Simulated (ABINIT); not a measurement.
# AlPO4 (P6_3mc): bands and cutoff in G0W0 with ABINIT, part 2 of 2

What does each rung of G0W0 on AlPO4 (P6_3mc) cost, and what does it buy?

ABINIT 10.8.3; LDA and many-body steps on it, plane waves. Known limits of the many-body steps: not at the basis limit; coarse k mesh.

So far. Step 3 (Screening, 3×3×2 mesh, 121 bands, screening to 68.6 eV): Local fields lower ε∞ by 7 %. On a Γ-centred mesh this coarse the value itself is usually too large, while a short band sum pulls it down. Step 4 (121 bands, 68.6 eV): The gap on the mesh goes from 5.34 eV to 8.33 eV, a correction of +2.99 eV.

## Step 6: 168 bands, 90.6 eV

This step: G0W0 on LDA, plane waves, norm-conserving pseudopotentials.

run.abi reads:

```
acell 3*1.0 Angstrom
rprim 
  5.286038595291 -0.000000000023 0.000000000000
  -2.643019297626 4.577843708919 0.000000000000
  0.000000000000 0.000000000000 8.629421130000
ntypat 3
znucl 13 15 8
natom 12
typat 1 1 2 2 3 3 3 3 3 3 3 3
xred 
  0.333333333333 0.666666666667 0.061953480000
  0.666666666667 0.333333333333 0.561953480000
  0.666666666667 0.333333333333 0.936991050000
  0.333333333333 0.666666666667 0.436991050000
  0.021461586667 0.510730793333 0.495434450000
  0.510730793333 0.021461586667 0.995434450000
  0.978538413333 0.489269206667 0.995434450000
  0.333333333333 0.666666666667 0.261550200000
  0.666666666667 0.333333333333 0.761550200000
  0.489269206667 0.510730793333 0.495434450000
  0.489269206667 0.978538413333 0.495434450000
  0.510730793333 0.489269206667 0.995434450000
pp_dirpath "pseudos"
pseudos "Al.upf, P.upf, O.upf"
ecut 36
ngkpt 3 3 2
nshiftk 1
shiftk 0 0 0
kptopt 1
chksymbreak 0
istwfk *1
occopt 1
irdwfk 1
optdriver 4
nband 168
gwcalctyp 0
ecutsigx 36
symsigma 1
nkptgw 2
kptgw 
  0.0000000000 0.0000000000 0.0000000000
  0.0000000000 0.0000000000 0.5000000000
bdgw 
  31 34
  31 34
ecuteps 3.33
irdscr 1
ppmodel 1
indata_prefix "in"
outdata_prefix "out"
tmpdata_prefix "tmp"
```

Command:

```bash
$ OMP_NUM_THREADS=1 mpirun -n 8 abinit run.abi > log
```

Numbers of over 12 decimals in the logs are rounded to 6 here.

The program printed:

```text
.Version 10.8.3 of ABINIT. v10.8.2 released Aug 2026.

 Symmetries : space group P6_3 m c (#186); Bravais hP (primitive hexag.)
[... echo of the input left out ...]
== DATASET  1 ==================================================================
-   mpi_nproc: 8, omp_nthreads: 1 (-1 if OMP is not activated)

--- !DatasetInfo
iteration_state: {dtset: 1, }
dimensions: {natom: 12, nkpt: 6, mband: 168, nsppol: 1, nspinor: 1, nspden: 1, mpw: 14624, }
cutoff_energies: {ecut:  36.0, pawecutdg:  -1.0, }
electrons: {nelect:   6.40000000E+01, charge:   0.00000000E+00, occopt:   1.00000000E+00, tsmear:   1.00000000E-02, }

 SIGMA: Calculation of the GW corrections

 Based on a program developped by R.W. Godby, V. Olevano, G. Onida, and L. Reining.
 Incorporated in ABINIT by V. Olevano, G.-M. Rignanese, and M. Torrent.
.Using double precision arithmetic ; gwpc =  8

[... cell and pseudopotentials left out ...]
--------------------------------------------------------------------------------

 ==== K-mesh for the wavefunctions ====
 Number of points in the irreducible wedge :     6
[... list of points left out ...]
 Together with 12 symmetry operations and time-reversal symmetry
 yields    18 points in the full Brillouin Zone.

 ==== Q-mesh for screening function ====
 Number of points in the irreducible wedge :     6
[... list of points left out ...]
 Together with 12 symmetry operations and time-reversal symmetry
 yields    18 points in the full Brillouin Zone.

 vcoul_init : cutoff-mode = AUXILIARY_FUNCTION
 q-points for optical limit:   1
     1)      0.000010    0.000020    0.000030
 setmesh: FFT mesh size selected  =    48x   48x   90
          total number of points  =       207360

 Number of electrons calculated from density =   64.0000; Expected =   64.0000
[...]
number of omega for Sigma on real axis              0
 max omega for Sigma on real axis  [eV]           0.00
 zcut for avoiding poles [eV]                     0.10

 EPSILON^-1 parameters (SCR file):
 dimension of the eps^-1 matrix on file            391
 dimension of the eps^-1 matrix used               391
 number of plane-waves for wavefunctions         14547
 number of bands                                   168
 number of q-points in IBZ                           6
 number of frequencies                               2
 number of real frequencies                          1
 number of imag frequencies                          1

 matrix elements of self-energy operator (all in [eV])

 Perturbative Calculation

--- !SelfEnergy_ee
iteration_state: {dtset: 1, }
kpoint     : [   0.000,    0.000,    0.000, ]
spin       : 1
KS_gap     :    5.343
QP_gap     :    8.253
Delta_QP_KS:    2.910
data: !SigmaeeData |
     Band     E0 <VxcDFT>   SigX SigC(E0)      Z dSigC/dE  Sig(E)    E-E0       E
       31  -1.641 -20.050 -25.868   4.065   0.822  -0.217 -21.490  -1.441  -3.082
       32  -1.636 -20.063 -25.878   4.064   0.822  -0.217 -21.502  -1.438  -3.074
       33   3.708  -8.016  -4.059  -2.312   0.895  -0.118  -6.544   1.472   5.179
[...]
--- !SelfEnergy_ee
iteration_state: {dtset: 1, }
kpoint     : [   0.000,    0.000,    0.500, ]
spin       : 1
KS_gap     :    6.064
QP_gap     :    9.050
Delta_QP_KS:    2.987
data: !SigmaeeData |
     Band     E0 <VxcDFT>   SigX SigC(E0)      Z dSigC/dE  Sig(E)    E-E0       E
[...]
33   4.425  -8.299  -4.289  -2.277   0.892  -0.121  -6.752   1.547   5.972
       34   4.425  -8.299  -4.289  -2.277   0.892  -0.121  -6.752   1.547   5.972

== END DATASET(S) ==============================================================
================================================================================

 -outvars: echo values of variables after computation  --------
           etotal      0.0000000000E+00
            nband         168
             nkpt           6
          spgroup         186
 [... the other variables as echoed above ...]

 Calculation completed.
```

Elapsed: 13 s, on 8 MPI ranks of Arm Neoverse V1, shared host; peak memory 2.5 GiB.

Numbers from this step:

| Property | Result |
| --- | --- |
| G0W0 gap on the points computed | 8.253 eV |
| starting gap on the mesh | 5.343 eV |
| k of the valence top | 0, 0, 0 |
| k of the conduction bottom | 0, 0, 0 |
| Z at the valence top | 0.822 |
| Z at the conduction bottom | 0.895 |
| least direct G0W0 gap on the computed points | 8.253 eV |

Against G0W0 in ABINIT (3×3×2 mesh, 121 bands, screening to 68.6 eV, Godby-Needs plasmon pole), the gap moves by −0.078 eV.

## Step 7: Screening, 3×3×2 mesh, 242 bands, screening to 120.8 eV

This step: RPA screening on LDA, plane waves, norm-conserving pseudopotentials.

run.abi: that of step 6 with these lines changed.

```diff
@@ -33,17 +33,8 @@
 irdwfk 1
-optdriver 4
-nband 168
-gwcalctyp 0
-ecutsigx 36
-symsigma 1
-nkptgw 2
-kptgw 
-  0.0000000000 0.0000000000 0.0000000000
-  0.0000000000 0.0000000000 0.5000000000
-bdgw 
-  31 34
-  31 34
-ecuteps 3.33
-irdscr 1
-ppmodel 1
+optdriver 3
+nband 242
+ecuteps 4.44
+inclvkb 2
+awtr 1
+symchi 1
 indata_prefix "in"
```

The program printed:

```text
.Version 10.8.3 of ABINIT. v10.8.2 released Aug 2026.

 Symmetries : space group P6_3 m c (#186); Bravais hP (primitive hexag.)
[... echo of the input left out ...]
== DATASET  1 ==================================================================
-   mpi_nproc: 8, omp_nthreads: 1 (-1 if OMP is not activated)

--- !DatasetInfo
iteration_state: {dtset: 1, }
dimensions: {natom: 12, nkpt: 6, mband: 242, nsppol: 1, nspinor: 1, nspden: 1, mpw: 14624, }
cutoff_energies: {ecut:  36.0, pawecutdg:  -1.0, }
[...]
--------------------------------------------------------------------------------
[... chi0 elements left out ...]
 For q-point:  0.000010 0.000020 0.000030
  dielectric constant =   1.9538
  dielectric constant without local fields =   2.1341

  Average fulfillment of the sum rule on Im[epsilon] for q-point    1 :     60.66  [%]
[... wings left out ...]
  q-point number  2        q = ( 0.333333, 0.000000, 0.000000) [r.l.u.]
--------------------------------------------------------------------------------
[... chi0 elements left out ...]
  Average fulfillment of the sum rule on Im[epsilon] for q-point    2 :     64.50  [%]

 [... 4 further q-points ...]
```

Elapsed: 3.6 min, on 8 MPI ranks; peak memory 5.5 GiB.

This step gave:

```
ε∞ with local fields, on this mesh, along the program's q direction : 1.954
the same without local fields                                       : 2.134
plasma frequency                                                    : 20.56 eV
plane waves in the screening matrix                                 : 627
```

## Step 8: 242 bands, 120.8 eV

This step: G0W0 on LDA, plane waves, norm-conserving pseudopotentials.

run.abi: that of step 7 with these lines changed.

```diff
@@ -33,8 +33,17 @@
 irdwfk 1
-optdriver 3
+optdriver 4
 nband 242
+gwcalctyp 0
+ecutsigx 36
+symsigma 1
+nkptgw 2
+kptgw 
+  0.0000000000 0.0000000000 0.0000000000
+  0.0000000000 0.0000000000 0.5000000000
+bdgw 
+  31 34
+  31 34
 ecuteps 4.44
-inclvkb 2
-awtr 1
-symchi 1
+irdscr 1
+ppmodel 1
 indata_prefix "in"
```

The program printed:

```text
.Version 10.8.3 of ABINIT. v10.8.2 released Aug 2026.

 Symmetries : space group P6_3 m c (#186); Bravais hP (primitive hexag.)
[... echo of the input left out ...]
== DATASET  1 ==================================================================
-   mpi_nproc: 8, omp_nthreads: 1 (-1 if OMP is not activated)

--- !DatasetInfo
iteration_state: {dtset: 1, }
dimensions: {natom: 12, nkpt: 6, mband: 242, nsppol: 1, nspinor: 1, nspden: 1, mpw: 14624, }
cutoff_energies: {ecut:  36.0, pawecutdg:  -1.0, }
[...]
Band     E0 <VxcDFT>   SigX SigC(E0)      Z dSigC/dE  Sig(E)    E-E0       E
[...]
33   4.425  -8.299  -4.289  -2.328   0.891  -0.123  -6.800   1.499   5.924
       34   4.425  -8.299  -4.289  -2.328   0.891  -0.123  -6.800   1.499   5.924

== END DATASET(S) ==============================================================
================================================================================

 -outvars: echo values of variables after computation  --------
           etotal      0.0000000000E+00
            nband         242
             nkpt           6
          spgroup         186
 [... the other variables as echoed above ...]

 Calculation completed.
```

Elapsed: 33 s, on 8 MPI ranks; peak memory 3.8 GiB.

Numbers from this step:

- G0W0 gap on the points computed: 8.316 eV
- starting gap on the mesh: 5.343 eV
- k of the valence top: 0, 0, 0
- k of the conduction bottom: 0, 0, 0
- least direct G0W0 gap on the computed points: 8.316 eV

Against G0W0 in ABINIT (3×3×2 mesh, 168 bands, screening to 90.6 eV, Godby-Needs plasmon pole), the gap moves by +0.063 eV.

## Step 9: Screening, 3×3×2 mesh, 344 bands, screening to 157 eV

This step: RPA screening on LDA, plane waves, norm-conserving pseudopotentials.

run.abi: that of step 8 with these lines changed.

```diff
@@ -33,17 +33,8 @@
 irdwfk 1
-optdriver 4
-nband 242
-gwcalctyp 0
-ecutsigx 36
-symsigma 1
-nkptgw 2
-kptgw 
-  0.0000000000 0.0000000000 0.0000000000
-  0.0000000000 0.0000000000 0.5000000000
-bdgw 
-  31 34
-  31 34
-ecuteps 4.44
-irdscr 1
-ppmodel 1
+optdriver 3
+nband 344
+ecuteps 5.77
+inclvkb 2
+awtr 1
+symchi 1
 indata_prefix "in"
```

The program printed:

```text
.Version 10.8.3 of ABINIT. v10.8.2 released Aug 2026.

 Symmetries : space group P6_3 m c (#186); Bravais hP (primitive hexag.)
[... echo of the input left out ...]
== DATASET  1 ==================================================================
-   mpi_nproc: 8, omp_nthreads: 1 (-1 if OMP is not activated)

--- !DatasetInfo
iteration_state: {dtset: 1, }
dimensions: {natom: 12, nkpt: 6, mband: 344, nsppol: 1, nspinor: 1, nspden: 1, mpw: 14624, }
cutoff_energies: {ecut:  36.0, pawecutdg:  -1.0, }
[...]
--------------------------------------------------------------------------------
[... chi0 elements left out ...]
 For q-point:  0.000010 0.000020 0.000030
  dielectric constant =   1.9490
  dielectric constant without local fields =   2.1396

  Average fulfillment of the sum rule on Im[epsilon] for q-point    1 :     69.03  [%]
[... wings left out ...]
  q-point number  2        q = ( 0.333333, 0.000000, 0.000000) [r.l.u.]
--------------------------------------------------------------------------------
[... chi0 elements left out ...]
  Average fulfillment of the sum rule on Im[epsilon] for q-point    2 :     72.24  [%]

 [... 4 further q-points ...]
```

The job ended after 7.1 min (8 MPI ranks; peak memory 7.4 GiB; 57 min of CPU time).

This step gave:

- ε∞ with local fields, on this mesh, along the program's q direction: 1.949
- the same without local fields: 2.140
- plasma frequency: 20.56 eV
- plane waves in the screening matrix: 941

## Step 10: 344 bands, 157 eV

This step: G0W0 on LDA, plane waves, norm-conserving pseudopotentials.

run.abi: that of step 9 with these lines changed.

```diff
@@ -33,8 +33,17 @@
 irdwfk 1
-optdriver 3
+optdriver 4
 nband 344
+gwcalctyp 0
+ecutsigx 36
+symsigma 1
+nkptgw 2
+kptgw 
+  0.0000000000 0.0000000000 0.0000000000
+  0.0000000000 0.0000000000 0.5000000000
+bdgw 
+  31 34
+  31 34
 ecuteps 5.77
-inclvkb 2
-awtr 1
-symchi 1
+irdscr 1
+ppmodel 1
 indata_prefix "in"
```

The program printed:

```text
.Version 10.8.3 of ABINIT. v10.8.2 released Aug 2026.

 Symmetries : space group P6_3 m c (#186); Bravais hP (primitive hexag.)
[... echo of the input left out ...]
== DATASET  1 ==================================================================
-   mpi_nproc: 8, omp_nthreads: 1 (-1 if OMP is not activated)

--- !DatasetInfo
iteration_state: {dtset: 1, }
dimensions: {natom: 12, nkpt: 6, mband: 344, nsppol: 1, nspinor: 1, nspden: 1, mpw: 14624, }
cutoff_energies: {ecut:  36.0, pawecutdg:  -1.0, }
[...]
Band     E0 <VxcDFT>   SigX SigC(E0)      Z dSigC/dE  Sig(E)    E-E0       E
[...]
33   4.425  -8.299  -4.289  -2.364   0.889  -0.124  -6.835   1.464   5.890
       34   4.425  -8.299  -4.289  -2.364   0.889  -0.124  -6.835   1.464   5.890

== END DATASET(S) ==============================================================
================================================================================

 -outvars: echo values of variables after computation  --------
           etotal      0.0000000000E+00
            nband         344
             nkpt           6
          spgroup         186
 [... the other variables as echoed above ...]

 Calculation completed.
```

It took 91 s on 8 MPI ranks; peak memory 6.8 GiB.

This step gave:

```
G0W0 gap on the points computed              : 8.397 eV
starting gap on the mesh                     : 5.343 eV
k of the valence top                         : 0, 0, 0
k of the conduction bottom                   : 0, 0, 0
least direct G0W0 gap on the computed points : 8.397 eV
```

Against G0W0 in ABINIT (3×3×2 mesh, 242 bands, screening to 120.8 eV, Godby-Needs plasmon pole), the gap moves by +0.081 eV.

## Step 11: Screening, 3×3×2 mesh, 485 bands, screening to 201.4 eV

This step: RPA screening on LDA, plane waves, norm-conserving pseudopotentials.

run.abi: that of step 10 with these lines changed.

```diff
@@ -33,17 +33,8 @@
 irdwfk 1
-optdriver 4
-nband 344
-gwcalctyp 0
-ecutsigx 36
-symsigma 1
-nkptgw 2
-kptgw 
-  0.0000000000 0.0000000000 0.0000000000
-  0.0000000000 0.0000000000 0.5000000000
-bdgw 
-  31 34
-  31 34
-ecuteps 5.77
-irdscr 1
-ppmodel 1
+optdriver 3
+nband 485
+ecuteps 7.4
+inclvkb 2
+awtr 1
+symchi 1
 indata_prefix "in"
```

The program printed:

```text
.Version 10.8.3 of ABINIT. v10.8.2 released Aug 2026.

 Symmetries : space group P6_3 m c (#186); Bravais hP (primitive hexag.)
[... echo of the input left out ...]
== DATASET  1 ==================================================================
-   mpi_nproc: 8, omp_nthreads: 1 (-1 if OMP is not activated)

--- !DatasetInfo
iteration_state: {dtset: 1, }
dimensions: {natom: 12, nkpt: 6, mband: 485, nsppol: 1, nspinor: 1, nspden: 1, mpw: 14624, }
cutoff_energies: {ecut:  36.0, pawecutdg:  -1.0, }
[...]
--------------------------------------------------------------------------------
[... chi0 elements left out ...]
 For q-point:  0.000010 0.000020 0.000030
  dielectric constant =   1.9467
  dielectric constant without local fields =   2.1422

  Average fulfillment of the sum rule on Im[epsilon] for q-point    1 :     76.63  [%]
[... wings left out ...]
  q-point number  2        q = ( 0.333333, 0.000000, 0.000000) [r.l.u.]
--------------------------------------------------------------------------------
[... chi0 elements left out ...]
  Average fulfillment of the sum rule on Im[epsilon] for q-point    2 :     79.16  [%]

 [... 4 further q-points ...]
```

The job ended after 16 min (8 MPI ranks; peak memory 8.9 GiB; 2.1 h of CPU time).

This step gave:

```yaml
eps_infinity_with_local_fields_on_this_mesh_along_the_program_s_q_direction: 1.947
the_same_without_local_fields: 2.142
plasma_frequency: 20.56 eV
plane_waves_in_the_screening_matrix: 1351
```

## Step 12: 485 bands, 201.4 eV

This step: G0W0 on LDA, plane waves, norm-conserving pseudopotentials.

run.abi: that of step 11 with these lines changed.

```diff
@@ -33,8 +33,17 @@
 irdwfk 1
-optdriver 3
+optdriver 4
 nband 485
+gwcalctyp 0
+ecutsigx 36
+symsigma 1
+nkptgw 2
+kptgw 
+  0.0000000000 0.0000000000 0.0000000000
+  0.0000000000 0.0000000000 0.5000000000
+bdgw 
+  31 34
+  31 34
 ecuteps 7.4
-inclvkb 2
-awtr 1
-symchi 1
+irdscr 1
+ppmodel 1
 indata_prefix "in"
```

The program printed:

```text
.Version 10.8.3 of ABINIT. v10.8.2 released Aug 2026.

 Symmetries : space group P6_3 m c (#186); Bravais hP (primitive hexag.)
[... echo of the input left out ...]
== DATASET  1 ==================================================================
-   mpi_nproc: 8, omp_nthreads: 1 (-1 if OMP is not activated)

--- !DatasetInfo
iteration_state: {dtset: 1, }
dimensions: {natom: 12, nkpt: 6, mband: 485, nsppol: 1, nspinor: 1, nspden: 1, mpw: 14624, }
cutoff_energies: {ecut:  36.0, pawecutdg:  -1.0, }
[...]
Band     E0 <VxcDFT>   SigX SigC(E0)      Z dSigC/dE  Sig(E)    E-E0       E
[...]
33   4.425  -8.299  -4.289  -2.403   0.889  -0.125  -6.871   1.428   5.854
       34   4.425  -8.299  -4.289  -2.403   0.889  -0.125  -6.871   1.428   5.854

== END DATASET(S) ==============================================================
================================================================================

 -outvars: echo values of variables after computation  --------
           etotal      0.0000000000E+00
            nband         485
             nkpt           6
          spgroup         186
 [... the other variables as echoed above ...]

 Calculation completed.
```

It took 4.2 min on 8 MPI ranks; peak memory 11 GiB; 33 min of CPU time.

Numbers from this step:

| Quantity | Value |
| --- | --- |
| G0W0 gap on the points computed | 8.484 eV |
| starting gap on the mesh | 5.343 eV |
| k of the valence top | 0, 0, 0 |
| k of the conduction bottom | 0, 0, 0 |
| least direct G0W0 gap on the computed points | 8.484 eV |

Against G0W0 in ABINIT (3×3×2 mesh, 344 bands, screening to 157 eV, Godby-Needs plasmon pole), the gap moves by +0.087 eV.

## Step 13: The runs together

Times are wall times on 8 MPI ranks of Arm Neoverse V1, shared host, good to a factor of about two. A run's time includes the screening step that it read.

```csv
run,mesh,bands,screening cutoff (eV),DFT gap (eV),gap on the mesh (eV),direct (eV),ε∞ used,time
"121 bands, 68.6 eV",3×3×2,121,68.6,5.343,8.331,8.331,1.96,81 s
"168 bands, 90.6 eV",3×3×2,168,90.6,5.343,8.253,8.253,1.96,2.2 min
"242 bands, 120.8 eV",3×3×2,242,120.8,5.343,8.316,8.316,1.95,4.2 min
"344 bands, 157 eV",3×3×2,344,157,5.343,8.397,8.397,1.95,8.6 min
"485 bands, 201.4 eV",3×3×2,485,201.4,5.343,8.484,8.484,1.95,20 min
```

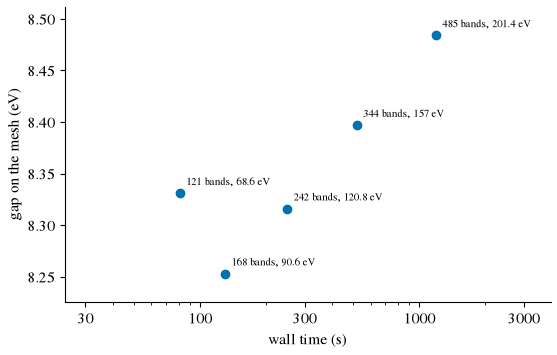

Result against wall time.

## Step 14: Results

* 121 bands, 68.6 eV: 8.331 eV
* 168 bands, 90.6 eV: 8.253 eV
* 242 bands, 120.8 eV: 8.316 eV
* 344 bands, 157 eV: 8.397 eV
* 485 bands, 201.4 eV: 8.484 eV
* known limits: not at the basis limit; coarse k mesh

**Reading.** From the first rung to the last the gap moves by +0.15 eV for 15 times the time. The steps are not yet shrinking, so no limit is drawn. In the G0W0 runs levels were corrected at 2 k points alone, so a gap called «on the mesh» is the least over those, and an edge elsewhere would be missed. The 3×3×2 mesh is coarse for this cell, which bears on the long-range parts of exchange and screening.

[Paths, hosts, dates, memory and timing lines, banners, echoed tables and standing remarks are left out of the program output.]

[Logs are printed without paths, hosts, clocks, repeated set-up lines and the standing remarks that a program may print on its own settings, such as how far it seeks lower states.]

[Runs of the session that timed out or met a known fault of the program may be left out.]

[Hosts, paths, dates, database ids (printed as entryN), source tags and the programs' standing remarks are cut or masked in the printed files.]

[G0W0 gaps are taken among the corrected bands and points alone; a level outside them can change the order at an edge.]

[Where the unnamed code stands beside ABINIT at settings called matched, ABINIT's density can come from a denser mesh and the files from another edition; pairs whose starting gaps differed by over 0.03 eV were left out, so agreement reads better than it is.]
